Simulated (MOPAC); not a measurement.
**CH4O (methanol) at PM3**

Aim: the adiabatic ionisation energy of CH4O (methanol) at PM3, from 2 runs. 

The calculation is run with MOPAC 23.2.5.

7 further runs of the same task are left out: 7 set aside as unsound or not needed.

**The experiment to reproduce.**

From NIST CCCBDB, for the gas: adiabatic ionisation energy 10.84 eV; dipole moment 1.7 D.

From Active Thermochemical Tables, for the gas at 298.15 K: heat of formation -48 kcal/mol.

The results are compared with them further down.

### Step 1. The molecule

CH4O: 6 atoms, total charge 0, spin state singlet. As SMILES, `CO`. All atoms were displaced at random from a relaxed shape. The run starts from this shape.

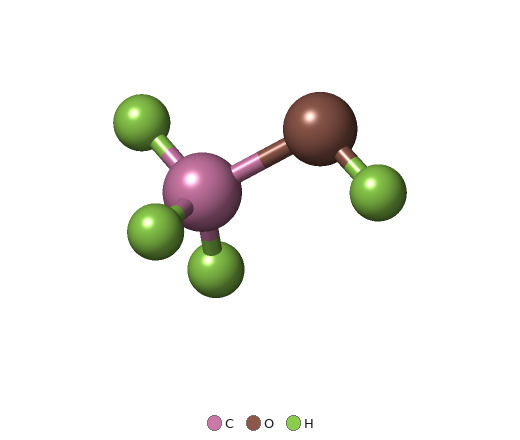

Viewed from a chosen angle; carbon pink, oxygen brown, hydrogen green.

### Step 2. A structure relaxation at PM3

Input file input.mop:

```
PM3 GNORM=0.05 CYCLES=300 BONDS DISP GRADIENTS THREADS=1 AUX(PRECISION=6)
CH4O optimise

C     -0.099494    -0.231610    -0.286668
O     -0.195697     0.300950     1.046740
H     -0.858235    -0.966450    -0.373611
H      0.876481    -0.700916    -0.493286
H     -0.269538     0.546628    -1.042653
H      0.520788     0.989152     1.151226
```

On the command line:

```bash
$ mopac input.mop
```

input.out:

```text
MOPAC v23.2.5
PM3 CALCULATION RESULTS
[...]
 *  GNORM      - EXIT WHEN GRADIENT NORM DROPS BELOW 0.050
[...]
           Empirical Formula: C H4 O  =     6 atoms
      MOLECULAR POINT GROUP   :   Cs
[...]
 CYCLE:     1 TIME:   0.004 TIME LEFT:  2.00D  GRAD.:    94.259 HEAT: -48.90245
[...]
 CYCLE:    18 TIME:   0.000 TIME LEFT:  2.00D  GRAD.:     0.044 HEAT: -51.89881
[...]
     SCF FIELD WAS ACHIEVED
[...]
                              SUM =        -51.89881 KCAL/MOL = FINAL HEAT OF FORMATION
          TOTAL ENERGY            =       -474.14659 EV
          ELECTRONIC ENERGY       =      -1047.65903 EV
          CORE-CORE REPULSION     =        573.51244 EV
          COSMO AREA              =         66.00 SQUARE ANGSTROMS
          COSMO VOLUME            =         47.21 CUBIC ANGSTROMS
          GRADIENT NORM           =          0.04433          =       0.01810 PER ATOM
          IONIZATION POTENTIAL    =         11.138587 EV
          HOMO LUMO ENERGIES (EV) =        -11.139  3.508
          NO. OF FILLED LEVELS    =          7
          MOLECULAR WEIGHT        =         32.0420         POINT GROUP:  Cs
[...]
                             CARTESIAN COORDINATES
   1    C       -0.092105062    -0.214477441    -0.273983994
   2    O       -0.188104535     0.289755272     1.022981663
   3    H       -0.882687512    -0.967749762    -0.333538302
   4    H        0.878953825    -0.688703851    -0.462858475
   5    H       -0.266849728     0.558516797    -1.032582992
   6    H        0.484322170     0.951810093     1.121527967
           Empirical Formula: C H4 O  =     6 atoms
      MOLECULAR POINT GROUP   :   Cs
[...]
              NET ATOMIC CHARGES AND DIPOLE CONTRIBUTIONS
  ATOM NO.   TYPE          CHARGE      No. of ELECS.   s-Pop       p-Pop
    1          C           0.069877        3.9301     1.12401     2.80611
    2          O          -0.308761        6.3088     1.80692     4.50184
    3          H           0.040914        0.9591     0.95909
    4          H           0.008530        0.9915     0.99147
    5          H           0.008518        0.9915     0.99148
    6          H           0.180922        0.8191     0.81908
 DIPOLE           X         Y         Z       TOTAL
 POINT-CHG.     0.521     0.130    -0.761     0.931
 HYBRID         0.473     0.320    -0.250     0.623
 SUM            0.994     0.450    -1.011     1.487
[...]
 * JOB ENDED NORMALLY *
[...]
```

It took 0.08 s on 1 thread of Arm Neoverse N1, shared host.

Steps, from the record of the run:

```
step  energy from the first frame kept (eV)  largest force (eV/Å)
   0                                 0.0000                2.4081
   1                                -0.0315                3.4198
   2                                -0.0967                1.7386
   3                                -0.1054                1.3114
   4                                -0.1289                0.1301
   5                                -0.1293                0.0755
   6                                -0.1297                0.0634
   7                                -0.1298                0.0230
   8                                -0.1299                0.0254
   9                                -0.1299                0.0105
  10                                -0.1299                0.0054
  11                                -0.1299                0.0052
  12                                -0.1299                0.0080
  13                                -0.1299                0.0162
  14                                -0.1299                0.0139
  15                                -0.1299                0.0041
  16                                -0.1299                0.0017
  17                                -0.1299                0.0010
```

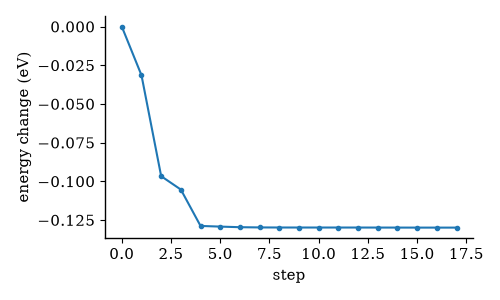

Energy along the run.

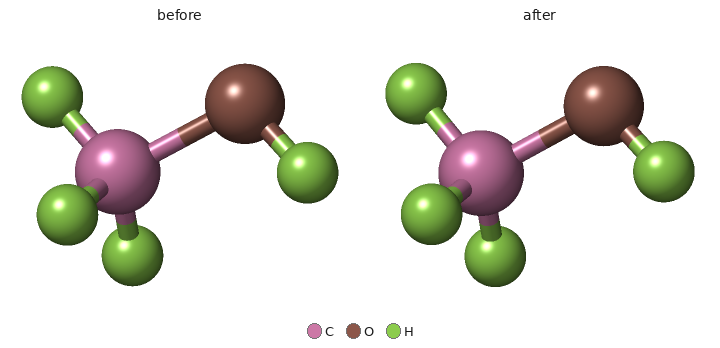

Before and after, at one scale.

After the run. Bond lengths: C1–O2 1.395 Å, C1–H3 1.094 Å, C1–H4 1.097 Å, C1–H5 1.097 Å, O2–H6 0.949 Å. Angles: C1–O2–H6 107.5°, O2–C1–H3 104.5°, O2–C1–H4 112.2°, O2–C1–H5 112.2°, H3–C1–H4 109.4°, H3–C1–H5 109.4°, H4–C1–H5 109.1°.

### Step 3. The doublet cation: a structure relaxation at PM3

Input file mol.mop:

```
PM3 GNORM=0.05 CYCLES=300 UHF DOUBLET CHARGE=1 DISP THREADS=1 AUX(PRECISION=6)
CH4O

C     -0.092105 +1    -0.214477 +1    -0.273984 +1
O     -0.188105 +1     0.289755 +1     1.022982 +1
H     -0.882688 +1    -0.967750 +1    -0.333538 +1
H      0.878954 +1    -0.688704 +1    -0.462858 +1
H     -0.266850 +1     0.558517 +1    -1.032583 +1
H      0.484322 +1     0.951810 +1     1.121528 +1
```

On the command line:

```bash
$ mopac mol.mop
```

mol.out:

```text
MOPAC v23.2.5
PM3 CALCULATION RESULTS
[...]
 *  GNORM      - EXIT WHEN GRADIENT NORM DROPS BELOW 0.050
[...]
           Empirical Formula: C H4 O  =     6 atoms
      MOLECULAR POINT GROUP   :   Cs
[...]
 CYCLE:     1 TIME:   0.004 TIME LEFT:  2.00D  GRAD.:   102.455 HEAT:  198.2530
[...]
 CYCLE:    45 TIME:   0.000 TIME LEFT:  2.00D  GRAD.:     0.047 HEAT:  191.1299
[...]
     SCF FIELD WAS ACHIEVED
[...]
                              SUM =        191.12994 KCAL/MOL = FINAL HEAT OF FORMATION
          TOTAL ENERGY            =       -463.60787 EV
          ELECTRONIC ENERGY       =      -1044.26339 EV
          CORE-CORE REPULSION     =        580.65552 EV
          COSMO AREA              =         66.10 SQUARE ANGSTROMS
          COSMO VOLUME            =         47.15 CUBIC ANGSTROMS
          GRADIENT NORM           =          0.04743          =       0.01936 PER ATOM
          IONIZATION POTENTIAL    =         19.517350 EV
          ALPHA SOMO LUMO (EV)    =        -19.517 -5.126
          BETA  SOMO LUMO (EV)    =        -20.190 -9.897
          NO. OF ALPHA ELECTRONS  =          7
          NO. OF BETA  ELECTRONS  =          6
          MOLECULAR WEIGHT        =         32.0420         POINT GROUP:  Cs
[...]
                             CARTESIAN COORDINATES
   1    C       -0.044207642    -0.222821840    -0.238637560
   2    O       -0.214571336     0.422274932     0.900558678
   3    H       -0.864662300    -1.008904920    -0.255387386
   4    H        0.952776610    -0.600012074    -0.495489286
   5    H       -0.511985123     0.448357330    -1.027454080
   6    H        0.577710957     0.515251383     1.436622251
           Empirical Formula: C H4 O  =     6 atoms
      MOLECULAR POINT GROUP   :   Cs
[...]
              NET ATOMIC CHARGES AND DIPOLE CONTRIBUTIONS
  ATOM NO.   TYPE          CHARGE      No. of ELECS.   s-Pop       p-Pop
    1          C           0.065734        3.9343     1.15810     2.77617
    2          O           0.109085        5.8909     1.77147     4.11944
    3          H           0.208997        0.7910     0.79100
    4          H           0.121702        0.8783     0.87830
    5          H           0.209092        0.7909     0.79091
    6          H           0.285390        0.7146     0.71461
 DIPOLE           X         Y         Z       TOTAL
 POINT-CHG.     0.411    -0.570    -0.891     1.135
 HYBRID         0.456    -0.057     0.101     0.471
 SUM            0.868    -0.627    -0.790     1.330
[...]
                    (S**2)  =    0.758066
[...]
 * JOB ENDED NORMALLY *
[...]
```

Run time: 0.18 s. Hardware: 1 thread of Arm Neoverse N1, shared host.

The path in brief:

```
step  energy from the first frame kept (eV)  largest force (eV/Å)
   0                                 0.0000                3.0684
   2                                -0.1349                1.4586
   4                                -0.1744                0.4287
   6                                -0.1848                0.1807
   8                                -0.1881                0.0478
  10                                -0.1893                0.0930
  12                                -0.1911                0.1236
  14                                -0.1914                0.0996
  16                                -0.2002                0.7394
  18                                -0.2087                0.2895
  20                                -0.2165                0.5728
  22                                -0.2219                0.2583
  24                                -0.2370                0.2155
  26                                -0.2641                0.2145
  28                                -0.2861                0.3489
  30                                -0.2977                0.4584
  32                                -0.3050                0.1103
  34                                -0.3081                0.0531
  36                                -0.3088                0.0533
  38                                -0.3087                0.0553
  40                                -0.3089                0.0058
  42                                -0.3089                0.0059
  44                                -0.3089                0.0010
```

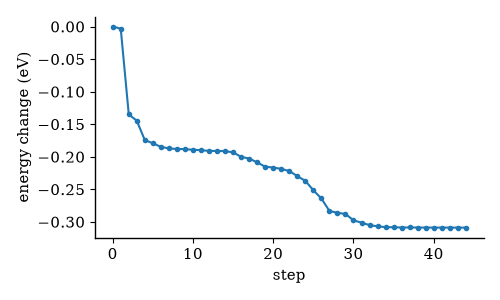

Energy along the run.

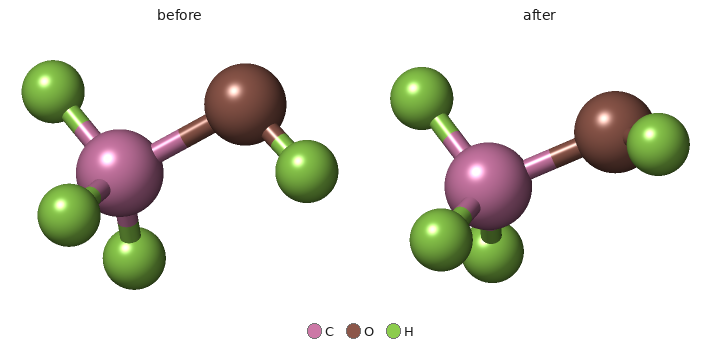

Before and after, at one scale.

After the run. Bond lengths: C1–O2 1.320 Å, C1–H3 1.136 Å, C1–H4 1.096 Å, C1–H5 1.136 Å, O2–H6 0.961 Å. Angles: C1–O2–H6 115.0°, O2–C1–H3 104.9°, O2–C1–H4 119.2°, O2–C1–H5 104.9°, H3–C1–H4 114.5°, H3–C1–H5 95.8°, H4–C1–H5 114.5°.

### Step 4. Summary of results

Level: PM3.

| quantity | value |
| --- | --- |
| run 1, PM3: total energy at the end | -17.42457 Eh |
| run 1, PM3: dipole moment | 1.49 D |
| run 1, PM3: HOMO energy | -11.14 eV |
| run 1, PM3: LUMO energy | 3.51 eV |
| run 1, PM3: HOMO–LUMO gap | 14.65 eV |
| run 1, PM3: heat of formation | -51.9 kcal/mol |
| doublet cation: total energy at the end | -17.03727 Eh |
| doublet cation: HOMO energy (over α and β) | -19.52 eV |
| doublet cation: LUMO energy (over α and β) | -9.90 eV |
| doublet cation: heat of formation | 191.1 kcal/mol |
| doublet cation: ⟨S²⟩ | 0.758 |
| adiabatic ionisation energy (to the doublet cation, no zero-point term) | 10.539 eV |

In words: The adiabatic ionisation energy (to the doublet cation, no zero-point term) is 10.54 eV (243 kcal/mol). The measured adiabatic value is 10.84 eV (NIST CCCBDB), which includes the change in zero-point energy. The optimisation (run 1, PM3) took 17 steps and changed the energy by -0.130 eV. Experiment gives 1.70 D for the dipole moment (NIST CCCBDB), so the computed value is 0.21 D (13 %) too low. The measured heat of formation at 298 K is -48.0 kcal/mol (Active Thermochemical Tables); the method is off by -3.9 kcal/mol. The optimisation (doublet cation) took 44 steps and changed the energy by -0.309 eV.
